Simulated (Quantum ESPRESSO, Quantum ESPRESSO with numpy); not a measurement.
# Si: band edges, effective masses and transport, part 5 of 5

Wanted: the gap, valleys, effective masses and constant-relaxation-time transport of Si.

Quantum ESPRESSO 7.5; DFT PBEsol, scalar-relativistic, plane waves, GBRV ultrasoft pseudopotentials.

So far. Step 4 (Ground state): At this level the gap is 0.48 eV on the k-mesh of the self-consistent run, which can miss the band edges. Step 6 (Bands along a path): The path shows an indirect gap of 0.47 eV (valence top at Γ, conduction bottom between Γ and X). The least direct gap is 2.52 eV. The relaxed cell has a = 5.432 Å (conventional setting).

## 9. Curvature at the band edges

Central differences along 13 directions give the curvature at each extremum. Two step lengths are used, which the caption names.

bands.in

```
&CONTROL
  verbosity = 'high'
  calculation = 'bands'
  prefix      = 'x'
  outdir      = './tmp'
  pseudo_dir  = './pseudo'
/
&SYSTEM
  nbnd = 12
  ibrav       = 0
  nat         = 2
  ntyp        = 1
  ecutwfc     = 40.0
  ecutrho     = 240.0
  occupations = 'fixed'
/
&ELECTRONS
  diago_full_acc = .true.
  diago_thr_init = 1.0d-9
  conv_thr         = 1.0d-12
  mixing_beta      = 0.7
  electron_maxstep = 100
/
ATOMIC_SPECIES
 Si     28.0850  Si.upf
CELL_PARAMETERS angstrom
     0.000000000    2.716060276    2.716060276
     2.716060276    0.000000000    2.716060276
     2.716060276    2.716060276    0.000000000
ATOMIC_POSITIONS crystal
 Si     0.000000000   0.000000000   0.000000000
 Si     0.250000000   0.250000000   0.250000000
K_POINTS crystal
 159
   0.000000000  0.422441539  0.422441539 1
   0.000000000  0.439732516  0.439732516 1
   0.017290977  0.422441539  0.439732516 1
   0.017290977  0.439732516  0.422441539 1
   0.012226567  0.434668106  0.446894673 1
  -0.012226567  0.434668106  0.422441539 1
   0.012226567  0.446894673  0.434668106 1
  -0.012226567  0.422441539  0.434668106 1
      [... 151 more points cut here ...]
```

Started as:

```sh
OMP_NUM_THREADS=1 mpirun -n 4 pw.x -nk 4 -in bands.in > bands.out
```

The program printed:

```text
[banner, memory and clock lines left out]
Program PWSCF v.7.5

     Atomic positions and unit cell read from directory:
     ./tmp/x.save/

     Message from routine setup:
     using ibrav=0 with symmetry is DISCOURAGED, use correct ibrav instead

     G-vector sticks info

     bravais-lattice index     =            0
     lattice parameter (alat)  =       7.2586  a.u.
     unit-cell volume          =     270.4237 (a.u.)^3
     number of atoms/cell      =            2
     number of atomic types    =            1
     number of electrons       =         8.00
     number of Kohn-Sham states=           12
     kinetic-energy cutoff     =      40.0000  Ry
     charge density cutoff     =     240.0000  Ry
     Exchange-correlation= SLA  PW   PSX  PSC
                           (   1   4  10   8   0   0   0)

     celldm(1)=   7.258607  celldm(2)=   0.000000  celldm(3)=   0.000000
     celldm(4)=   0.000000  celldm(5)=   0.000000  celldm(6)=   0.000000

     crystal axes: (cart. coord. in units of alat)
               a(1) = (   0.000000   0.707107   0.707107 )
               a(2) = (   0.707107   0.000000   0.707107 )
               a(3) = (   0.707107   0.707107   0.000000 )

     reciprocal axes: (cart. coord. in units 2 pi/alat)
               b(1) = ( -0.707107  0.707107  0.707107 )
               b(2) = (  0.707107 -0.707107  0.707107 )
               b(3) = (  0.707107  0.707107 -0.707107 )

     PseudoPot. # 1 for Si read from file:
     ./pseudo/Si.upf
     Pseudo is Ultrasoft + core correction, Zval =  4.0
     Using radial grid of  899 points,  6 beta functions with:
                l(1) =   0
                l(2) =   0
                l(3) =   1
                l(4) =   1
                l(5) =   2
                l(6) =   2
     Q(r) pseudized with  8 coefficients,  rinner =    0.900   0.900   0.900
                                                       0.900   0.900

     atomic species   valence    mass     pseudopotential
     Si                4.00    28.08500     Si( 1.00)

     48 Sym. Ops., with inversion, found (24 have fractional translation)

   Cartesian axes

     site n.     atom                  positions (alat units)
         1        Si     tau(   1) = (   0.0000000   0.0000000   0.0000000  )
         2        Si     tau(   2) = (   0.3535534   0.3535534   0.3535534  )

   Crystallographic axes

     site n.     atom                  positions (cryst. coord.)
         1        Si     tau(   1) = (  0.0000000  0.0000000  0.0000000  )
         2        Si     tau(   2) = (  0.2500000  0.2500000  0.2500000  )

     number of k points=   159
                       cart. coord. in units 2pi/alat
        k(    1) = (   0.5974226  -0.0000000   0.0000000), wk =   0.0125786
        k(    2) = (   0.6218757  -0.0000000   0.0000000), wk =   0.0125786
        k(    3) = (   0.5974226   0.0244531  -0.0000000), wk =   0.0125786
        k(    4) = (   0.5974226  -0.0000000   0.0244531), wk =   0.0125786
        k(    5) = (   0.6147135   0.0172910  -0.0000000), wk =   0.0125786
        k(    6) = (   0.6147135  -0.0172910   0.0000000), wk =   0.0125786
        [...]

                       cryst. coord.
        k(    1) = (   0.0000000   0.4224415   0.4224415), wk =   0.0125786
        k(    2) = (  -0.0000000   0.4397325   0.4397325), wk =   0.0125786
        k(    3) = (   0.0172910   0.4224415   0.4397325), wk =   0.0125786
        k(    4) = (   0.0172910   0.4397325   0.4224415), wk =   0.0125786
        k(    5) = (   0.0122266   0.4346681   0.4468947), wk =   0.0125786
        k(    6) = (  -0.0122266   0.4346681   0.4224415), wk =   0.0125786
        [...]

     Dense  grid:    16889 G-vectors     FFT dimensions: (  36,  36,  36)

     Smooth grid:     9305 G-vectors     FFT dimensions: (  32,  32,  32)

     Dynamical RAM for                 wfc:       0.21 MB

     Dynamical RAM for     wfc (w. buffer):       0.21 MB

     Dynamical RAM for           str. fact:       0.26 MB

     Dynamical RAM for           local pot:       0.00 MB

     Dynamical RAM for          nlocal pot:       0.63 MB

     Dynamical RAM for                qrad:       1.24 MB

     Dynamical RAM for          rho,v,vnew:       1.84 MB

     Dynamical RAM for           G-vectors:       1.04 MB

     Dynamical RAM for          h,s,v(r/c):       0.03 MB

     Dynamical RAM for          <psi|beta>:       0.01 MB

     Dynamical RAM for                 psi:       0.42 MB

     Dynamical RAM for                hpsi:       0.42 MB

     Dynamical RAM for                spsi:       0.42 MB

     Dynamical RAM for      wfcinit/wfcrot:       0.43 MB

     Dynamical RAM for           addusdens:      12.30 MB

     The potential is recalculated from file :
     ./tmp/x.save/charge-density

     Starting wfcs are    8 randomized atomic wfcs +    4 random wfcs

     Band Structure Calculation
     Davidson diagonalization with overlap

     Computing kpt #:     1  of    40 on this pool

     Computing kpt #:     2  of    40 on this pool

     Computing kpt #:     3  of    40 on this pool

     Computing kpt #:     4  of    40 on this pool

     Computing kpt #:     5  of    40 on this pool

     Computing kpt #:     6  of    40 on this pool

     Computing kpt #:     7  of    40 on this pool

     Computing kpt #:     8  of    40 on this pool

     Computing kpt #:     9  of    40 on this pool

     Computing kpt #:    10  of    40 on this pool

     Computing kpt #:    11  of    40 on this pool

     Computing kpt #:    12  of    40 on this pool

     Computing kpt #:    13  of    40 on this pool

     Computing kpt #:    14  of    40 on this pool

     Computing kpt #:    15  of    40 on this pool

     Computing kpt #:    16  of    40 on this pool

[...]
Computing kpt #:    33  of    40 on this pool

     Computing kpt #:    34  of    40 on this pool

     Computing kpt #:    35  of    40 on this pool

     Computing kpt #:    36  of    40 on this pool

     Computing kpt #:    37  of    40 on this pool

     Computing kpt #:    38  of    40 on this pool

     Computing kpt #:    39  of    40 on this pool

     Computing kpt #:    40  of    40 on this pool

     ethr =  1.00E-09,  avg # of iterations = 42.9

     End of band structure calculation

          k = 0.5974-0.0000 0.0000 (  1154 PWs)   bands (ev):

    -2.8230  -0.4276   3.3628   3.3628   6.6049   7.1604  15.0259  15.0259
    17.2697  17.7304  18.2569  18.2569

          k = 0.6219-0.0000 0.0000 (  1154 PWs)   bands (ev):

    -2.5824  -0.7175   3.3251   3.3251   6.6115   7.0406  15.3481  15.3481
    17.5540  17.9297  17.9297  18.0573

          k = 0.5974 0.0245-0.0000 (  1154 PWs)   bands (ev):

    -2.8196  -0.4287   3.3423   3.3519   6.6370   7.1871  14.9335  15.0258
    17.3105  17.7628  18.1210  18.2785

          k = 0.5974-0.0000 0.0245 (  1154 PWs)   bands (ev):

    -2.8196  -0.4287   3.3423   3.3519   6.6370   7.1871  14.9335  15.0258
    17.3105  17.7628  18.1210  18.2785

     [... levels at further points cut ...]
          k = 0.0106-0.0106-0.0106 (  1157 PWs)   bands (ev):

    -5.8400   6.1033   6.1342   6.1342   8.6676   8.6676   8.6700   9.4593
    13.8291  13.8291  13.8628  17.2279

     XML data file, pseudopotentials, collected wavefunctions
```

The job ended after 7.5 s (4 MPI ranks of Arm Neoverse V1, shared host; peak memory 0.08 GiB).

Numbers from this step:

```
gap                             : 0.4655 eV
least direct gap at the extrema : 2.521 eV
```

Principal masses from central differences at 0.008 and 0.03 1/Å; none where several bands meet, where no mass tensor could be fitted or where the gap at the point is too small for a parabola; 0.04 and 0.08 1/Å away from Γ, extrapolated to zero step, since the plane-wave count jumps with k. Band extrema:

| band | point | k1 | k2 | k3 | valleys in the zone | degeneracy | E - E_VBM (eV) | direct gap there (eV) | m1 (m_e) | m2 (m_e) | m3 (m_e) | DOS mass of one valley (m_e) | conductivity mass (m_e) | non-parabolicity (1/eV) |
| --- | --- | --- | --- | --- | --- | --- | --- | --- | --- | --- | --- | --- | --- | --- |
| conduction | Γ-X 0.84 | 0 | 0.4224 | 0.4224 | 6 | 1 | 0.4655 | 3.242 | 0.189 | 0.189 | 0.941 | 0.323 | 0.258 | - |
| conduction | L | 0 | 0 | 0.5 | 4 | 1 | 1.462 | 2.666 | 0.125 | 0.125 | 1.82 | 0.306 | 0.182 | - |
| valence | Γ | 0 | 0 | 0 | 1 | 3 | 0 | 2.521 | - | - | - | - | - | - |

Cartesian directions of the cell. Directional masses, by row:

| band | point | branch from the edge | offset from the edge (eV) | m along 100 (m_e) | m along 010 (m_e) | m along 001 (m_e) | m along 110 (m_e) | m along 101 (m_e) | m along 011 (m_e) | m along 111 (m_e) |
| --- | --- | --- | --- | --- | --- | --- | --- | --- | --- | --- |
| conduction | Γ-X 0.84 | 1 | 0 | 0.947 | 0.189 | 0.189 | 0.315 | 0.315 | 0.189 | 0.257 |
| conduction | L | 1 | 0 | 0.182 | 0.182 | 0.182 | 0.331 | 0.126 | 0.126 | 0.14 |
| valence | Γ | 1 | 0 | 0.26 | 0.26 | 0.26 | 2.7 | 2.7 | 2.7 | 0.656 |
| valence | Γ | 2 | 0 | 0.26 | 0.26 | 0.26 | 0.26 | 0.26 | 0.26 | 0.656 |
| valence | Γ | 3 | 0 | 0.166 | 0.166 | 0.166 | 0.105 | 0.105 | 0.105 | 0.0936 |

Band alignment, in eV, zero at the valence-band maximum:

|  | energy (eV) |
| --- | --- |
| conduction Γ-X 0.84 | 0.47 |
| conduction L | 1.46 |
| valence Γ | 0.00 |
| valence Γ | 0.00 |
| valence Γ | 0.00 |

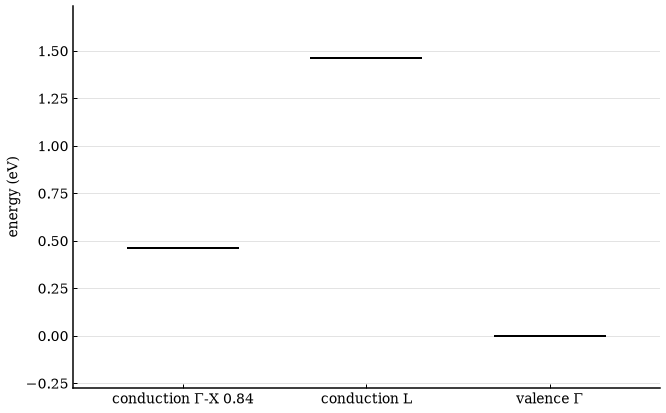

Band alignment.

The refined gap is 0.466 eV, 11 meV under the value on the ground-state mesh, which misses an extremum. The valence top is threefold here, which spin–orbit coupling would split.

## 10. Transport from the interpolated bands

Boltzmann transport with one relaxation time: doping only moves the chemical potential, and τ drops out of the Seebeck and Hall coefficients.

This step: DFT PBEsol, scalar-relativistic, plane waves, GBRV ultrasoft pseudopotentials (Quantum ESPRESSO with numpy post-processing).

Numbers from this step:

| Quantity | Value |
| --- | --- |
| hole density-of-states mass at 300 K | 0.96 m_e, all valleys |
| electron density-of-states mass at 300 K | 1.07 m_e, all valleys; rough where light |
| gap used | 0.4655 eV |

Rigid bands, constant relaxation time; rows that the mesh does not resolve are left out; x, y and z agree. Transport, by row, the first 40 of 48 rows:

| T (K) | doping (cm^-3, + holes) | mu - E_VBM (eV) | S x (uV/K) | sigma/tau x (1/(Ω m s)) | kappa_e/tau x (W/(m K s)) | S² sigma/tau x (W/(m K² s)) | R_H, B along z (cm³/C) | Lorenz number (1e-8 V²/K²) | conductivity mass (m_e) | minority/majority carriers | mean S with tau ~ 1/DOS (uV/K) |
| --- | --- | --- | --- | --- | --- | --- | --- | --- | --- | --- | --- |
| 300 | -1.00e21 | 0.7295 | -46.9 | 8.15e19 | 5.73e14 | 1.79e11 | -0.00382 | 2.35 | 0.346 | 1.30e-14 | -30.9 |
| 300 | -3.00e20 | 0.599 | -80.6 | 2.69e19 | 1.90e14 | 1.74e11 | -0.0156 | 2.35 | 0.315 | 6.80e-12 | -36.1 |
| 300 | -1.00e20 | 0.5258 | -135.1 | 9.63e18 | 6.03e13 | 1.76e11 | -0.0521 | 2.09 | 0.293 | 3.50e-10 | -93.1 |
| 300 | -3.00e19 | 0.4758 | -224.2 | 2.96e18 | 1.68e13 | 1.49e11 | -0.178 | 1.89 | 0.286 | 8.00e-9 | -184 |
| 300 | -1.00e19 | 0.4419 | -315 | 9.90e17 | 5.42e12 | 9.83e10 | -0.536 | 1.82 | 0.285 | 8.90e-8 | -274.8 |
| 300 | -3.00e18 | 0.4089 | -417.5 | 2.98e17 | 1.61e12 | 5.19e10 | -1.79 | 1.8 | 0.284 | 1.10e-6 | -377.1 |
| 300 | -1.00e18 | 0.3799 | -511.8 | 9.92e16 | 5.34e11 | 2.60e10 | -5.36 | 1.79 | 0.284 | 9.80e-6 | -471.4 |
| 300 | -1.00e17 | 0.3202 | -708.1 | 9.94e15 | 6.47e10 | 4.99e9 | -53.4 | 2.17 | 0.284 | 9.90e-4 | -667.4 |
| 300 | 1.00e17 | 0.1412 | 722.5 | 9.30e15 | 6.99e10 | 4.86e9 | 62 | 2.51 | 0.303 | 9.90e-4 | 632.5 |
| 300 | 1.00e18 | 0.0814 | 526.6 | 9.30e16 | 5.78e11 | 2.58e10 | 6.21 | 2.07 | 0.303 | 9.80e-6 | 436.4 |
| 300 | 3.00e18 | 0.0523 | 432.8 | 2.80e17 | 1.73e12 | 5.25e10 | 2.06 | 2.06 | 0.302 | 1.10e-6 | 343.2 |
| 300 | 1.00e19 | 0.0189 | 331.8 | 9.44e17 | 5.73e12 | 1.04e11 | 0.611 | 2.02 | 0.299 | 8.70e-8 | 244.7 |
| 300 | 3.00e19 | -0.0153 | 243.8 | 2.89e18 | 1.68e13 | 1.72e11 | 0.198 | 1.94 | 0.292 | 7.70e-9 | 166.2 |
| 300 | 1.00e20 | -0.0622 | 152.9 | 9.80e18 | 5.43e13 | 2.29e11 | 0.0555 | 1.85 | 0.288 | 3.80e-10 | 109.6 |
| 300 | 3.00e20 | -0.1303 | 76 | 2.82e19 | 1.73e14 | 1.63e11 | 0.017 | 2.04 | 0.3 | 9.10e-12 | 60.8 |
| 300 | 1.00e21 | -0.2892 | 33.5 | 7.91e19 | 5.74e14 | 8.90e10 | 0.00461 | 2.42 | 0.356 | 5.80e-15 | 14.5 |
| 600 | -1.00e21 | 0.7203 | -88.2 | 8.10e19 | 1.09e15 | 6.30e11 | -0.00382 | 2.24 | 0.348 | 7.40e-8 | -55 |
| 600 | -3.00e20 | 0.5764 | -149.7 | 2.60e19 | 3.41e14 | 5.83e11 | -0.0148 | 2.18 | 0.325 | 4.00e-6 | -91.6 |
| 600 | -1.00e20 | 0.489 | -223.9 | 9.05e18 | 1.14e14 | 4.54e11 | -0.0478 | 2.1 | 0.311 | 6.50e-5 | -163.3 |
| 600 | -3.00e19 | 0.4148 | -318.7 | 2.77e18 | 3.59e13 | 2.81e11 | -0.163 | 2.16 | 0.306 | 9.10e-4 | -258.7 |
| 600 | -1.00e19 | 0.3548 | -401 | 9.41e17 | 1.86e13 | 1.51e11 | -0.477 | 3.3 | 0.302 | 0.0086 | -341.9 |
| 600 | -3.00e18 | 0.2954 | -412.1 | 3.29e17 | 2.53e13 | 5.59e10 | -1.17 | 12.8 | - | 0.084 | -359.6 |
| 600 | -1.00e18 | 0.2572 | -240.7 | 1.99e17 | 3.78e13 | 1.16e10 | -1 | 31.6 | - | 0.36 | -207.9 |
| 600 | -1.00e17 | 0.2338 | -25.2 | 1.77e17 | 4.20e13 | 1.13e8 | 0.00344 | 39.6 | - | 0.9 | -16 |
| 600 | 1.00e17 | 0.2283 | 30.3 | 1.77e17 | 4.20e13 | 1.63e8 | 0.291 | 39.5 | - | 0.9 | 33.2 |
| 600 | 1.00e18 | 0.2049 | 245 | 2.00e17 | 3.76e13 | 1.20e10 | 1.26 | 31.3 | - | 0.36 | 222.2 |
| 600 | 3.00e18 | 0.1667 | 414.7 | 3.31e17 | 2.47e13 | 5.69e10 | 1.31 | 12.5 | - | 0.084 | 367.3 |
| 600 | 1.00e19 | 0.1074 | 402.4 | 9.48e17 | 1.68e13 | 1.54e11 | 0.526 | 2.95 | 0.3 | 0.0086 | 347.4 |
| 600 | 3.00e19 | 0.0476 | 318.9 | 2.80e18 | 3.04e13 | 2.85e11 | 0.179 | 1.81 | 0.302 | 9.10e-4 | 266.7 |
| 600 | 1.00e20 | -0.0262 | 219.5 | 9.25e18 | 9.58e13 | 4.46e11 | 0.0526 | 1.73 | 0.305 | 6.60e-5 | 177.4 |
| 600 | 3.00e20 | -0.1147 | 134 | 2.67e19 | 3.04e14 | 4.80e11 | 0.0167 | 1.89 | 0.316 | 4.00e-6 | 102.5 |
| 600 | 1.00e21 | -0.2806 | 68.1 | 7.84e19 | 1.07e15 | 3.64e11 | 0.00464 | 2.27 | 0.359 | 4.80e-8 | 36.6 |
| 900 | -1.00e21 | 0.7035 | -123.6 | 8.04e19 | 1.56e15 | 1.23e12 | -0.00377 | 2.15 | 0.35 | 1.90e-5 | -81 |
| 900 | -3.00e20 | 0.541 | -199.8 | 2.53e19 | 4.89e14 | 1.01e12 | -0.014 | 2.14 | 0.334 | 5.20e-4 | -138.4 |
| 900 | -1.00e20 | 0.433 | -276.9 | 8.76e18 | 2.09e14 | 6.71e11 | -0.0432 | 2.66 | 0.324 | 0.0062 | -210.8 |
| 900 | -3.00e19 | 0.3361 | -314.5 | 3.00e18 | 2.07e14 | 2.97e11 | -0.113 | 7.67 | - | 0.068 | -249.6 |
| 900 | -1.00e19 | 0.2739 | -202.5 | 1.73e18 | 3.01e14 | 7.10e10 | -0.107 | 19.3 | - | 0.33 | -151 |
| 900 | -3.00e18 | 0.2436 | -73.8 | 1.52e18 | 3.35e14 | 8.29e9 | -0.0276 | 24.5 | - | 0.7 | -39.4 |
| 900 | -1.00e18 | 0.2345 | -28.4 | 1.50e18 | 3.39e14 | 1.21e9 | 0.00479 | 25.1 | - | 0.89 | -0.7 |
| 900 | -1.00e17 | 0.2303 | -7.5 | 1.50e18 | 3.39e14 | 83600000 | 0.0198 | 25.1 | - | 0.99 | 17 |

Mean of the diagonal. Table of Seebeck coefficient by p-type doping:

| p-type doping (cm^-3) | 300 K (μV/K) | 600 K (μV/K) | 900 K (μV/K) |
| --- | --- | --- | --- |
| 1.0e17 | 722 | 30.3 | -2.8 |
| 1.0e18 | 527 | 245 | 18.1 |
| 3.0e18 | 433 | 415 | 63.4 |
| 1.0e19 | 332 | 402 | 191 |
| 3.0e19 | 244 | 319 | 300 |
| 1.0e20 | 153 | 220 | 259 |
| 3.0e20 | 76 | 134 | 177 |
| 1.0e21 | 33.5 | 68.1 | 99.8 |

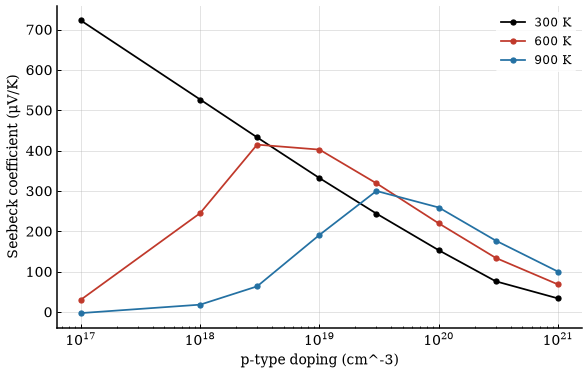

Seebeck coefficient against p-type doping.

Density of states against energy, zero at the valence-band maximum; read off at these points:

| energy (eV) | density of states (states/eV/cell) |
| --- | --- |
| -1.40 | 1.22 |
| -1.32 | 1.21 |
| -1.24 | 1.17 |
| -1.20 | 1.09 |
| -1.00 | 0.649 |
| -0.80 | 0.479 |
| -0.60 | 0.393 |
| -0.40 | 0.275 |
| -0.20 | 0.173 |
| 0.00 | 0.009 |
| 0.20 | 0 |
| 0.40 | 0 |
| 0.60 | 0.156 |
| 0.80 | 0.307 |
| 1.00 | 0.44 |
| 1.20 | 0.491 |
| 1.40 | 0.623 |
| 1.60 | 0.827 |
| 1.80 | 0.986 |
| 1.84 | 1.17 |
| 1.94 | 1.17 |

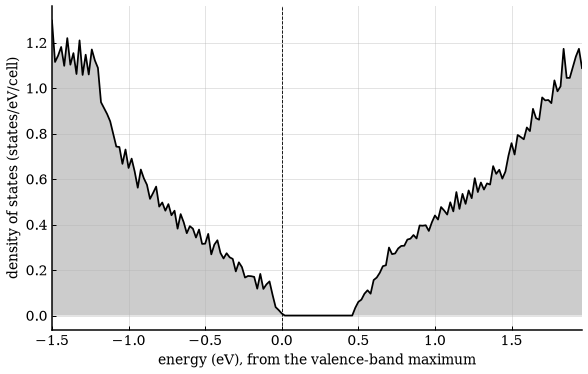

Density of states against energy.

The hot, lightly doped rows show conduction by both carriers. Its onset is set by the gap, which a semilocal level does not get right.

Settings: bands on 18×18×18 points, 1247 star functions (5 a point), sums on 108×108×108; no shift of the gap.

The thermal density-of-states mass of electrons, 1.1 mₑ, agrees with 1.1 mₑ from the curvature and the valley count.

## 11. Results

```
gap                                                      : 0.466 eV, indirect
valence-band maximum                                     : Γ
conduction-band minimum                                  : Γ–X at 0.84
electron masses (mₑ)                                     : 0.189, 0.189, 0.941
electron valleys                                         : 6
hole masses along [100], from the top branch down (mₑ)   : 0.26, 0.26, 0.166
hole masses along [111], from the top branch down (mₑ)   : 0.656, 0.656, 0.0936
Seebeck coefficient at 300 K, n-type 1e19 cm⁻³ (x, y, z) : -315, -315, -315 µV/K
Seebeck coefficient at 300 K, p-type 1e19 cm⁻³ (x, y, z) : 332, 332, 332 µV/K
```

In words: Si has an indirect gap of 0.47 eV at this level, from Γ to Γ–X at 0.84, with conductivity masses of 0.26 mₑ (from the curvature) for electrons and 0.30 mₑ (thermal average) for holes. The conduction valley is strongly anisotropic: its heaviest mass is 5.0 times its lightest. The valence top is 3-fold degenerate, so holes have several branches whose masses depend on direction. At 1e20 cm⁻³ and 300 K the power factor over τ is larger for holes, by a factor of 1.3; equal relaxation times are assumed, which favours heavy bands. At low doping and high temperature, carriers excited across this gap cut the Seebeck coefficient and raise the Lorenz number. Between 1e17 and 1e18 cm⁻³ the Seebeck coefficient of holes falls by 196 µV/K, the (k/e) ln 10 = 198 µV/K a decade of a non-degenerate gas. Semilocal functionals usually give gaps that are too small, and light masses that are too light along with them. Without spin–orbit coupling the valence top is threefold; the coupling would split off one band and change the heavy-hole masses.

Comparison with the measured values:

```
                 quantity  measured  PBEsol GBRV ultrasoft, Quantum ESPRESSO
band gap (least gap) (eV)      1.12                          0.47 (-0.65 eV)
```

Measured values from pmc:6179974 (2018).

How well it matches: The band gap is off by -0.65 eV: a clear miss. Local and semilocal functionals usually give gaps below the measured ones. An optical gap can lie under the band gap by the exciton's binding. Zero-point and thermal motion shift the measured gap.

[Launcher and loader lines and one remark on files are left out of these logs.]

[Logs are printed without paths, hosts, clocks, repeated set-up lines and the standing remarks that a program may print on its own settings, such as how far it seeks lower states.]

[Hosts, paths, dates, database ids (printed as entryN), source tags and the programs' standing remarks are cut or masked in the printed files.]
